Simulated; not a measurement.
**PdTe: single-point calculation**

PdTe (4 atoms in the cell), computed with DFT PBE, scalar-relativistic, plane waves, PAW, no spin polarisation.

The structure derives from an entry of the Crystallography Open Database. It belongs to a series of runs on one base structure; here: structure reported for this formula (P6_3/mmc, No. 194). Figures and captions count atoms from 1; the log counts them from 0 in places.

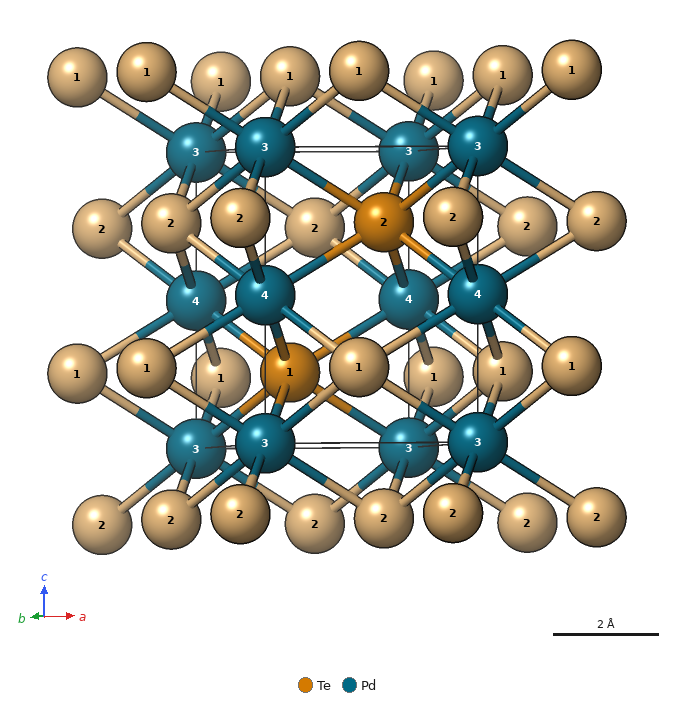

*The input geometry (ball-and-stick view of the cell of the calculation, seen at an oblique angle; neighbours outside the cell are drawn fainter; atoms are numbered from 1 in the order of the input).*

Input:
```yaml
crystal:
  lattice:
    - [4.1520982337, 0.0, 0.0]
    - [-2.0760491169, 3.5958225494, 0.0]
    - [0.0, 0.0, 5.6719]
  atoms:
    - { symbol: Te, position: [0.3333333333, 0.6666666667, 0.25] }
    - { symbol: Te, position: [0.6666666667, 0.3333333333, 0.75] }
    - { symbol: Pd, position: [0.0, 0.0, 0.0] }
    - { symbol: Pd, position: [0.0, 0.0, 0.5] }
basis:
  ecutwfc: 420
kpoints:
  mp_grid: { grid: [6, 6, 4] }
hamiltonian:
  xc: pbe
scf:
  occupations: { method: gaussian, width: 0.1 }
  lower_state_search: "off"
output:
  forces: true
  stress: true
  eigenvalues: true
```

Run on 1 thread of Arm Neoverse V1, 24 GiB of memory available, shared host.

Launched with:
```bash
dft run input.yaml --threads 1 --pin off --max-ram 2560MiB --backend cpu --events-out ev --progress --plain --runs-dir out
```

The program's output:
```
Engine: dft, aarch64-unknown-linux-gnu
Pseudopotentials: kind: paw
Pseudopotential: Te, paw, valence charge 16, recommended cutoff 420 eV (normal), Te.paw
Pseudopotential: Pd, paw, valence charge 18, recommended cutoff 420 eV (normal), Pd.paw
Functional definition: PBE
  parameter kappa = 0.804
  parameter beta = 0.06672455060314922
  exchange = pbe_x(kappa = kappa, mu = beta*pi^2/3)
  correlation = pbe_c(beta = beta)
Crystal: 4 atoms, lattice volume = 84.683 Å³
Basis set: ecut = 420 eV, 1645 PW (Γ), exchange–correlation on 60×60×80 points (8 copies of the dense FFT grid, shifted against one another)
Bands: 41, of which v1, the nominal top of the filled ones, is band 34 counted from 1 (33 counted from 0)
Symmetry: 24 space group operations
Space group: P63/mmc (ITA 194), of the structure as read, at distance tolerance 4.4e-5 Å
k-points: 21 of 144
Non-local potential: Te, projectors of the file, l = 0: 2, l = 1: 2, l = 2: 2, l = 3: 2
Non-local potential: Pd, projectors of the file, l = 0: 2, l = 1: 2, l = 2: 2, l = 3: 1
PAW form: soft (Blöchl's): semilocal exchange-correlation on the pseudo side does not see the compensation charge
PAW one-centre angular grid: Te, 590 points (default); XC on 64 Gauss nodes
PAW one-centre angular grid: Pd, 590 points (default); XC on 64 Gauss nodes
Initial density: superposition of atomic densities (neutral atoms: chi_scale 0, normalization atom), corrected by the library's trained network
Initial wavefunctions: pseudopotential atomic-orbital guess
Functional: x = pbe(κ = 0.804, μ = 0.2195149727645171), c = pbe(β = 0.06672455060314922)
SCF iter   1: F=—  HF=-27906.948581 eV  |F-HF|=—  |Δ(HF+E_count)|=         —  Δρ=3.43e-3  dr2=9.16e-3  ethr=1.77e-3  ⟨swp⟩=6.8  Hψ=3494  notcnv=0  defer=9
preconditioner: auto → LDOS  [metal: Δε(μ)=0.090 eV  Ē_g=8.689 eV  σ=0.100 eV  W_gap=0.46  n_scr=22 (ndim 8)  ℏωp=22.8 eV  f_vac=0.021  D(μ)=4.57/eV (n_scr^D=40)  β→1.0]
SCF iter   2: F=—  HF=-27906.948229 eV  |F-HF|=—  |Δ(HF+E_count)|=   3.52e-4  Δρ=8.90e-4  dr2=8.94e-4  ethr=1.35e-5  ⟨swp⟩=2.0  Hψ=1361  notcnv=0  defer=10
SCF iter   3: F=—  HF=-27906.948153 eV  |F-HF|=—  |Δ(HF+E_count)|=   7.62e-5  Δρ=7.34e-4  dr2=5.29e-4  ethr=1.31e-6  ⟨swp⟩=2.1  Hψ=1485  notcnv=0  defer=10
SCF iter   4: F=—  HF=-27906.948048 eV  |F-HF|=—  |Δ(HF+E_count)|=   1.05e-4  Δρ=1.69e-4  dr2=2.71e-5  ethr=7.78e-7  ⟨swp⟩=2.0  Hψ=1072  notcnv=0  defer=10
SCF iter   5: F=—  HF=-27906.948047 eV  |F-HF|=—  |Δ(HF+E_count)|=   8.23e-7  Δρ=3.48e-5  dr2=9.15e-7  ethr=3.98e-8  ⟨swp⟩=2.6  Hψ=1369  notcnv=0  defer=10
SCF iter   6: F=-27906.948047 eV  HF=-27906.948047 eV  |F-HF|=7.46e-10  |Δ(HF+E_count)|=   3.69e-7  Δρ=7.58e-6  dr2=3.31e-8  ethr=1.47e-10  ⟨swp⟩=10.0  Hψ=3988  notcnv=0
SCF 1 converged in 6 iterations: F = -27906.948047 eV  dr2 = 3.31e-8
  greatest PAW one-centre occupation: 0.999 electrons in one spin orbital (limit 2), on the Pd atom at site 2 (counted from 0), in its partial waves of l = 0
SCF converged after 6 iterations
Free energy (F): -27906.948047 eV
Harris-Foulkes:  -27906.948047 eV  (|F-HF|=7.46e-10)
Internal energy: -27906.924792 eV  (E = F + TS)
E sigma→0 (E₀):  -27906.936420 eV
Entropy (-TS):   -0.023255 eV (-5.814 meV/atom)
Fermi energy:    14.914887 eV
--- Per-component energies (eV) ---
  E_band       = -819.122528
  E_kinetic    = 1393.785902
  E_local      = -6527.439145  (includes V_loc(G=0)·N_el)
  E_nonlocal   = -184.644624
  E_hartree    = 3277.610129
  E_xc         = -587.714245
  E_vxc        = -634.065603  (∫ρ·V_xc dr)
  E_paw        = -16827.394139  (= ΣΔE_a)
  E_vpaw       = -1421.973674  (= ΣTr[D̂ρ^β])
  E_aug_tail   = 0.000066  (compensation charges beyond the density's cutoff)
  E_ewald      = -8451.128736
  E_smearing   = -0.023255  (= −TS)
  E_closure    = -0.000000  (closes the sum)
  Σ components = -27906.948047   (vs F -27906.948047, Δ=0.00e0)
--- Forces (eV/Å), atoms counted from 1 ---
  atom   1  Te    -0.00000000     0.00000000     0.00000000
  atom   2  Te     0.00000000     0.00000000     0.00000000
  atom   3  Pd     0.00000000    -0.00000000    -0.00000000
  atom   4  Pd     0.00000000    -0.00000000     0.00000000
  max |Σ_I F_I| component: 2.89e-19 eV/Å
--- Stress (GPa, compression-positive) ---
        4.665890       0.000000       0.000000
        0.000000       4.665890       0.000000
        0.000000       0.000000       4.153300
  P = ⅓ Tr σ = 4.4950 GPa (44.950 kbar)
--- Band table (eV; the first three rows and the last of 21) ---
  k-point 0: bands = ["-69.7065", "-69.6942", "-35.5221", "-35.4763", "-35.4763", "-35.4607", "-35.4607", "-35.3608", "-22.5911", "-22.5911", "-22.5856", "-22.5853", "-22.5851", "-22.5851", "-22.5831", "-22.5831", "-22.5797", "-22.5797", "1.4965", "3.8768", "8.4522", "9.5262", "9.5262", "10.4658", "11.2808", "11.2808", "11.7358", "11.7358", "12.7740", "12.7740", "13.8907", "13.8907", "14.6701", "15.4613", "16.7544", "16.7544", "17.3563", "18.3477", "20.2146", "20.2146", "23.1115"]
  k-point 1: bands = ["-69.7047", "-69.6960", "-35.4987", "-35.4740", "-35.4740", "-35.4630", "-35.4630", "-35.3846", "-22.5898", "-22.5898", "-22.5856", "-22.5854", "-22.5854", "-22.5853", "-22.5830", "-22.5830", "-22.5807", "-22.5807", "1.7363", "3.3340", "9.2751", "9.7427", "9.7427", "10.7093", "11.2181", "11.2181", "11.4371", "11.4371", "12.3682", "12.3682", "13.9399", "14.2284", "14.7091", "14.7091", "16.5367", "16.5367", "18.1114", "19.3370", "20.3480", "20.3480", "22.0373"]
  k-point 2: bands = ["-69.7004", "-69.7004", "-35.4685", "-35.4685", "-35.4685", "-35.4685", "-35.4419", "-35.4419", "-22.5871", "-22.5871", "-22.5871", "-22.5871", "-22.5854", "-22.5854", "-22.5824", "-22.5824", "-22.5824", "-22.5824", "2.4121", "2.4121", "10.3579", "10.3579", "10.3579", "10.3579", "10.6682", "10.6682", "11.8498", "11.8498", "11.8498", "11.8498", "13.1278", "13.1278", "15.8258", "15.8258", "15.8258", "15.8258", "19.4854", "19.4854", "20.8929", "20.8929", "20.8929"]
  k-point 20: bands = ["-69.7003", "-69.7003", "-35.4700", "-35.4700", "-35.4696", "-35.4696", "-35.4417", "-35.4417", "-22.5889", "-22.5889", "-22.5861", "-22.5861", "-22.5830", "-22.5830", "-22.5825", "-22.5825", "-22.5807", "-22.5807", "3.2531", "3.2531", "9.2233", "9.2233", "9.8985", "9.8985", "10.6146", "10.6146", "11.9340", "11.9340", "11.9737", "11.9737", "12.6396", "12.6396", "12.9922", "12.9922", "17.0605", "17.0605", "20.3156", "20.3156", "20.6136", "20.6136", "23.1341"]
```

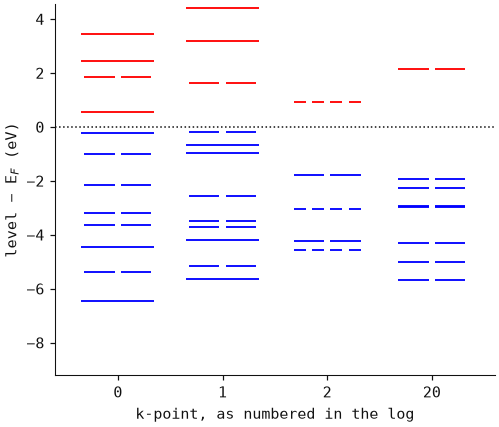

*Kohn–Sham levels near the Fermi level (dotted) at the few k-points that the log prints; levels within 0.02 eV of each other stand side by side.*

The system is metallic on the full mesh.

Results in brief:

| quantity | value |
| --- | --- |
| outcome | converged |
| space group (tolerance 0.01 Å) | P6₃/mmc (194) |
| electrons treated | 68 |
| free energy | −27906.9480 eV |
| Fermi energy | 14.915 eV |
| gap on the k-point mesh | none (metallic) |
| pressure | 4.50 GPa |
| largest force (length of the vector) | under 0.001 eV/Å |
| wall time | 3.8 s |
| peak memory | 0.36 GiB |
